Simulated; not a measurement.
## Geometry relaxation of ZrS3 (part 1 of 2)

System: ZrS3 (16 atoms in the cell).
Method: DFT r2SCAN, scalar-relativistic, plane waves, PAW, no spin polarisation.

The structure derives from a Materials Project entry. It belongs to a series of runs on one base structure; here: 0 of 4 Zr sites taken by Sn, cell and atoms relaxed. Figures and captions count atoms from 1; the log counts them from 0 in places.

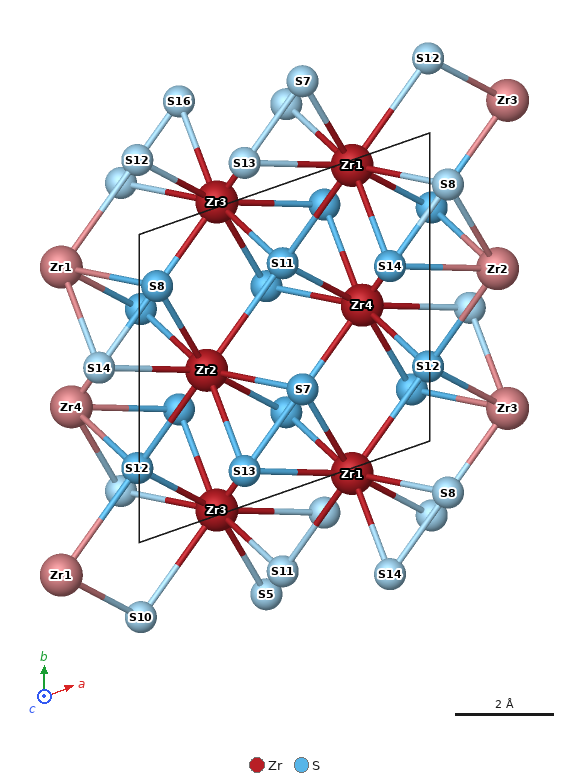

Figure 1. The starting structure (ball-and-stick view of the cell of the calculation, along the c axis; neighbours outside the cell are drawn fainter; atoms are numbered from 1 in the order of the input). Near neighbours in the crystal (not all of them lie inside the picture): Zr has 8 S at 2.61 to 2.74 Å; S has 1 S at 2.07 Å and 2 Zr at 2.62 Å; S has 4 Zr at 2.61 to 2.74 Å.

**Results in brief**

| quantity | value |
| --- | --- |
| outcome | converged |
| space group (tolerance 0.01 Å) | P2₁/m (11) |
| electrons treated | 120 |
| free energy | −27672.6309 eV |
| Fermi energy | 7.403 eV |
| gap on the k-point mesh | 1.50 eV |
| pressure | 0.00 GPa |
| final volume | 347.04 Å³ |
| largest force (length of the vector) at the end | 0.001 eV/Å |
| final cell | a = 6.341 Å, b = 6.341 Å, c = 9.247 Å, α = 83.93°, β = 83.93°, γ = 70.28° |
| hardware | 2 threads of Arm Neoverse V2, 24 GiB of memory available, shared host |
| wall time | 2.1 min (CPU time 4.2 min) |
| peak memory | 2 GiB |

**The input**
```yaml
crystal:
  lattice:
    - [-5.1850638975, 3.6497172524, 0.00198953]
    - [-5.1850638975, -3.6497172524, 0.00198953]
    - [-1.1932315125, 0.0, 9.16983205]
  atoms:
    - { symbol: Zr, position: [0.7326179285, 0.9826179285, 0.6507822298] }
    - { symbol: Zr, position: [0.2326179285, 0.4826179285, 0.6507822298] }
    - { symbol: Zr, position: [0.2673820715, 0.0173820715, 0.3492177702] }
    - { symbol: Zr, position: [0.7673820715, 0.5173820715, 0.3492177702] }
    - { symbol: S, position: [0.4378507008, 0.6878507008, 0.1776770522] }
    - { symbol: S, position: [0.9378507008, 0.1878507008, 0.1776770522] }
    - { symbol: S, position: [0.5621492992, 0.3121492992, 0.8223229478] }
    - { symbol: S, position: [0.0621492992, 0.8121492992, 0.8223229478] }
    - { symbol: S, position: [0.5061160997, 0.2561160997, 0.4472328729] }
    - { symbol: S, position: [0.0061160997, 0.7561160997, 0.4472328729] }
    - { symbol: S, position: [0.4938839003, 0.7438839003, 0.5527671271] }
    - { symbol: S, position: [0.9938839003, 0.2438839003, 0.5527671271] }
    - { symbol: S, position: [0.3629122236, 0.1129122236, 0.8216899394] }
    - { symbol: S, position: [0.8629122236, 0.6129122236, 0.8216899394] }
    - { symbol: S, position: [0.6370877764, 0.8870877764, 0.1783100606] }
    - { symbol: S, position: [0.1370877764, 0.3870877764, 0.1783100606] }
basis:
  ecutwfc: 500
kpoints:
  mp_grid: { grid: [6, 6, 4] }
hamiltonian:
  xc: r2scan
scf:
  occupations: { method: gaussian, width: 0.1 }
output:
  forces: true
  stress: true
  eigenvalues: true
relax:
  adjacent_minimum: "off"
  f_tol: 0.015
  max_steps: 60
  cell: { stress_tol: 0.15 }
```

Launched with:
```bash
dft run input.yaml --threads 2 --pin off --max-ram 5120MiB --backend cpu --events-out ev --progress --plain --runs-dir out
```

**Log**
```
Engine: dft, aarch64-unknown-linux-gnu
Pseudopotentials: kind: paw
Pseudopotential: Zr, paw, valence charge 12, recommended cutoff 500 eV (meta_gga), Zr.paw
Pseudopotential: S, paw, valence charge 6, recommended cutoff 500 eV (meta_gga), S.paw
Functional definition: r2SCAN
  parameter k0 = 0.174
  parameter k1 = 0.065
  parameter a1 = 4.9479
  exchange = r2scan_x(k0 = k0, k1 = k1, a1 = a1)
  correlation = r2scan_c
Crystal: 16 atoms, lattice volume = 347.043 Å³
Basis set: ecut = 500 eV, 8833 PW (Γ), exchange–correlation on 192×192×288 points (64 copies of the dense FFT grid, shifted against one another)
Bands: 76, of which v1, the nominal top of the filled ones, is band 60 counted from 1 (59 counted from 0)
Symmetry: 8 space group operations
Space group: P21/m (ITA 11), of the structure as read, at distance tolerance 7.0e-5 Å
k-points: 47 of 144
Non-local potential: Zr, projectors of the file, l = 0: 3, l = 1: 2, l = 2: 2, l = 3: 2
Non-local potential: S, projectors of the file, l = 0: 2, l = 1: 2, l = 2: 2
PAW form: soft (Blöchl's): semilocal exchange-correlation on the pseudo side does not see the compensation charge
PAW frozen core: Zr, regenerated for the run's functional (the file was generated under x = pbe(κ = 0.804, μ = 0.2195149727645171), c = pbe(β = 0.06672455060314922))
PAW frozen core: S, regenerated for the run's functional (the file was generated under x = pbe(κ = 0.804, μ = 0.2195149727645171), c = pbe(β = 0.06672455060314922))
PAW one-centre angular grid: Zr, 590 points (default); XC on 160 Gauss nodes
PAW one-centre angular grid: S, 302 points (default); XC on 160 Gauss nodes
Initial density: superposition of atomic densities (neutral atoms: chi_scale 0, normalization atom), corrected by the library's trained network
Initial wavefunctions: pseudopotential atomic-orbital guess
Functional: x = r2scan, c = r2scan; τ floored in thin density (d = 2e-4 eV/Å³)
SCF iter   1: F=—  HF=-27672.374039 eV  |F-HF|=—  |Δ(HF+E_count)|=         —  Δρ=8.07e-3  dr2=3.13e-1  dr2_τ=2.10e-1  ethr=1.77e-3  ⟨swp⟩=6.0  Hψ=14821  notcnv=0
preconditioner: auto → Resta (q_TF=auto, 2.286 Å⁻¹)  ε∞=5.3  [insulator: Δε(μ)=1.542 eV  Ē_g=9.044 eV  σ=0.100 eV  W_gap=1.00  n_scr=76 (ndim 8)  ℏωp=18.7 eV  f_vac=0.027  D(μ)=0.00/eV (n_scr^D=0)  ε∞_Penn≈5.3]
SCF iter   2: F=—  HF=-27672.622752 eV  |F-HF|=—  |Δ(HF+E_count)|=   2.49e-1  Δρ=4.33e-3  dr2=5.46e-2  dr2_τ=4.99e-3  ethr=2.61e-4  ⟨swp⟩=2.9  Hψ=7016  notcnv=0  defer=540
SCF iter   3: F=—  HF=-27672.629104 eV  |F-HF|=—  |Δ(HF+E_count)|=   6.35e-3  Δρ=1.19e-3  dr2=3.11e-3  dr2_τ=2.42e-4  ethr=4.55e-5  ⟨swp⟩=2.9  Hψ=5703  notcnv=0  defer=540
SCF iter   4: F=—  HF=-27672.630500 eV  |F-HF|=—  |Δ(HF+E_count)|=   1.40e-3  Δρ=2.01e-4  dr2=2.05e-4  dr2_τ=1.96e-5  ethr=2.59e-6  ⟨swp⟩=2.8  Hψ=5689  notcnv=0  defer=540
SCF iter   5: F=—  HF=-27672.630564 eV  |F-HF|=—  |Δ(HF+E_count)|=   6.45e-5  Δρ=5.94e-5  dr2=1.66e-5  dr2_τ=9.46e-7  ethr=1.71e-7  ⟨swp⟩=2.1  Hψ=4564  notcnv=0  defer=540
SCF iter   6: F=—  HF=-27672.630927 eV  |F-HF|=—  |Δ(HF+E_count)|=   3.63e-4  Δρ=1.95e-5  dr2=2.19e-6  dr2_τ=1.17e-7  ethr=1.38e-8  ⟨swp⟩=2.0  Hψ=5213  notcnv=0  defer=540
SCF iter   7: F=—  HF=-27672.630927 eV  |F-HF|=—  |Δ(HF+E_count)|=   1.02e-7  Δρ=4.50e-6  dr2=1.19e-7  dr2_τ=1.04e-8  ethr=1.83e-9  ⟨swp⟩=2.0  Hψ=4504  notcnv=0  defer=540
SCF iter   8: F=-27672.630927 eV  HF=-27672.630927 eV  |F-HF|=2.59e-9  |Δ(HF+E_count)|=   3.91e-8  Δρ=9.93e-7  dr2=5.25e-9  dr2_τ=2.12e-10  ethr=8.33e-11  ⟨swp⟩=10.1  Hψ=16105  notcnv=0
SCF 1 converged in 8 iterations: F = -27672.630927 eV  dr2 = 5.25e-9
  greatest PAW one-centre occupation: 0.988 electrons in one spin orbital (limit 2), on the Zr atom at site 3 (counted from 0), in its partial waves of l = 0
relax step   1: F+E_penalty+E_count = -27672.63092743 eV  Δ(F+E_penalty+E_count) = +0.000e0 eV  max|allowed force component| = 6.682e-4 eV/Å  Δτ_max = 0.0000 Å  P = -0.004 GPa  Ω = 347.043 Å³  (8 SCF iters, dr2 threshold 1.00e-7 eV, accepted)
Initial density: handed on by an earlier stage of this run
Initial wavefunctions: pseudopotential atomic-orbital guess (no wavefunctions were taken with the density)
iter 1 solved again at ethr=1.63e-7 eV; its pass at ethr=3.10e-3 eV (dr2=1.96e-4 eV) is discarded
SCF iter   1: F=—  HF=-27672.630578 eV  |F-HF|=—  |Δ(HF+E_count)|=         —  Δρ=1.41e-6  dr2=1.31e-8  dr2_τ=3.50e-10  ethr=1.63e-7  ⟨swp⟩=3.1  Hψ=24677  notcnv=0
eigensolver tolerance schedule: the retry pair's looser diagonalisation over-reported the residual by 15016.91 of it (diagonalisation noise at 3.81 of the residual, at the tolerance the schedule requests for it); recorded, not acted on — ethr = c·dr2/N_el stays at c = 1.0e-1
preconditioner: auto → Resta (q_TF=auto, 2.286 Å⁻¹)  ε∞=5.4  [insulator: Δε(μ)=1.502 eV  Ē_g=8.945 eV  σ=0.100 eV  W_gap=1.00  n_scr=76 (ndim 8)  ℏωp=18.7 eV  f_vac=0.028  D(μ)=0.00/eV (n_scr^D=0)  ε∞_Penn≈5.4]
SCF iter   2: F=—  HF=-27672.630927 eV  |F-HF|=—  |Δ(HF+E_count)|=   3.50e-4  Δρ=8.88e-7  dr2=4.71e-9  dr2_τ=2.84e-10  ethr=1.09e-11  ⟨swp⟩=3.7  Hψ=9196  notcnv=0
SCF iter   3: F=—  HF=-27672.630927 eV  |F-HF|=—  |Δ(HF+E_count)|=  4.62e-10  Δρ=5.54e-7  dr2=1.61e-9  dr2_τ=3.23e-11  ethr=3.93e-12  ⟨swp⟩=2.3  Hψ=5063  notcnv=0
SCF iter   4: F=-27672.630927 eV  HF=-27672.630927 eV  |F-HF|=1.20e-10  |Δ(HF+E_count)|=  9.50e-10  Δρ=2.16e-7  dr2=2.81e-10  dr2_τ=3.87e-11  ethr=1.20e-12  ⟨swp⟩=6.3  Hψ=13435  notcnv=0
SCF 2 converged in 4 iterations: F = -27672.630927 eV  dr2 = 2.81e-10
relax step   2: F+E_penalty+E_count = -27672.63092743 eV  Δ(F+E_penalty+E_count) = -9.313e-10 eV  max|allowed force component| = 6.680e-4 eV/Å  Δτ_max = 0.0000 Å  P = -0.004 GPa  Ω = 347.043 Å³  stress off target by 9.46e-3 GPa  SCF on the basis re-selected at this cell (its energy is not comparable with the rows above)  (4 SCF iters)
```

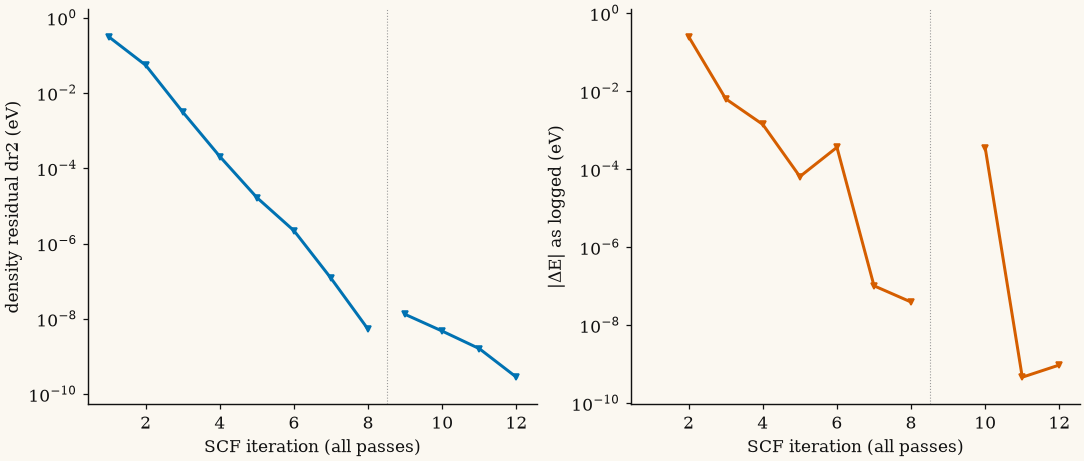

Figure 2. Convergence of the self-consistent field: density residual dr2 and size of the energy change against the SCF iteration. The dotted lines part the SCF passes of the relaxation: geometry steps, rejected trials and re-solves on a re-selected basis. The passes take 8 and 4 iterations.

```
basis re-selected at this cell: Δ(F+E_penalty+E_count) = -9.313e-10 eV, ΔP = +0.000 GPa vs the last step (what re-selecting the basis moved, of the pressure what is left beyond the Pulay correction that the steps carried, after the strain that the cell walked since its last selection, with what the two solves' SCF thresholds leave and, on support functions, any second-order correction that the steps lacked; it is no measure of the basis error at this ecutwfc). This SCF's stress stands 9.46e-3 GPa from its target on what of the cell is left free (relax.cell.stress_tol is 1.50e-1 GPa) and its largest allowed force component is 6.68e-4 eV/Å (relax.f_tol is 1.50e-2 eV/Å): within both
SCF converged after 4 iterations
Free energy (F): -27672.630927 eV
Harris-Foulkes:  -27672.630927 eV  (|F-HF|=1.20e-10)
Internal energy: -27672.630927 eV  (E = F + TS)
E sigma→0 (E₀):  -27672.630927 eV
Fermi energy:    7.403500 eV
--- Per-component energies (eV) ---
  E_band       = -737.541453
  E_kinetic    = 2610.462532
  E_local      = -6405.178517  (includes V_loc(G=0)·N_el)
  E_nonlocal   = 650.666107
  E_hartree    = 2333.562038
  E_xc         = -1728.097042
  E_vxc        = -1983.362142  (∫ρ·V_xc dr)
  E_paw        = -19194.208942  (= ΣΔE_a)
  E_vpaw       = -379.917427  (= ΣTr[D̂ρ^β])
  E_aug_tail   = 0.000047  (compensation charges beyond the density's cutoff)
  E_vtau       = 102.664214  (kinetic-family band-sum trace: ∫τ·v_τ [+ j·A + Jᵃ·Aᵃ] dr)
  E_ewald      = -5937.860983
  E_core_change = -1.976168  (= ΣΔE_core)
  E_smearing   = -0.000000  (= −TS)
  E_closure    = 0.000000  (closes the sum)
  Σ components = -27672.630927   (vs F -27672.630927, Δ=0.00e0)
--- Forces (eV/Å), atoms counted from 1 ---
  atom   1  Zr    -0.00026801     0.00000000     0.00011718
  atom   2  Zr    -0.00026801     0.00000000     0.00011718
  atom   3  Zr     0.00026801    -0.00000000    -0.00011718
  atom   4  Zr     0.00026801    -0.00000000    -0.00011718
  atom   5  S      0.00018727     0.00000000     0.00007511
  atom   6  S      0.00018727     0.00000000     0.00007511
  atom   7  S     -0.00018727    -0.00000000    -0.00007511
  atom   8  S     -0.00018727    -0.00000000    -0.00007511
  atom   9  S     -0.00066798    -0.00000000     0.00040734
  atom  10  S     -0.00066798    -0.00000000     0.00040734
  atom  11  S      0.00066798     0.00000000    -0.00040734
  atom  12  S      0.00066798     0.00000000    -0.00040734
  atom  13  S      0.00025372     0.00000000    -0.00014711
  atom  14  S      0.00025372     0.00000000    -0.00014711
  atom  15  S     -0.00025372    -0.00000000     0.00014711
  atom  16  S     -0.00025372    -0.00000000     0.00014711
  max |Σ_I F_I| component: 1.63e-19 eV/Å
```
